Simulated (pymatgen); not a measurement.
# K₃Co₂F₇: X-ray and neutron lines compared

K₃Co₂F₇, tetragonal, space group I4/mmm (No. 139), with a = 4.067 Å and c = 20.825 Å (computed by DFT). Both patterns were computed from this one structure by kinematic theory, for X-rays of 1.39222 Å and neutrons of 1.594 Å (nuclear scattering alone). The axis d doesn’t depend on the wavelength, so lines of the same planes stand at the same place.

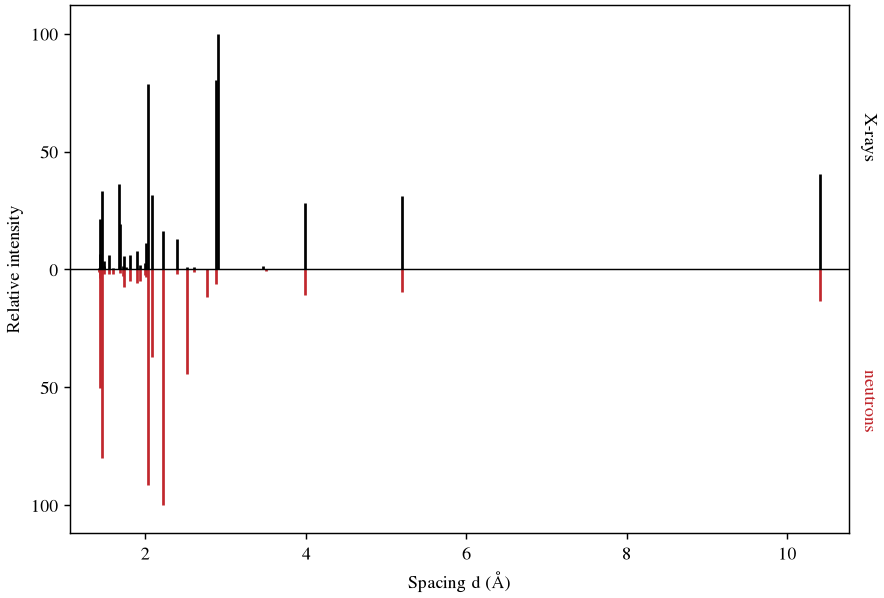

In the range that both cover, (105) (d = 2.910 Å) is the strongest line with X-rays and (116) (d = 2.214 Å) with neutrons. (116) goes from 16 % with X-rays to 100 % with neutrons. (110) goes from 80 % with X-rays to 6 % with neutrons. X-rays scatter from electrons, so Co with 27 of them outweighs F with 9, and the atoms' scattering falls off towards small d. Neutrons scatter from nuclei, without such a fall-off, and with scattering lengths that have nothing to do with the number of electrons: 2.5 fm for Co, 3.7 fm for K and 5.7 fm for F. Both patterns are scaled to their strongest line in the range shown; lines under about 0.5 % are missing. The run says nothing on whether this crystal structure is the stable one.

Wall times of the underlying runs (pymatgen, K3Co2F7), all on 1 thread of Arm Neoverse N1, shared host:

| run | wall time |
| --- | --- |
| X-ray powder pattern | 2.9 s |
| neutron powder pattern | 2.9 s |
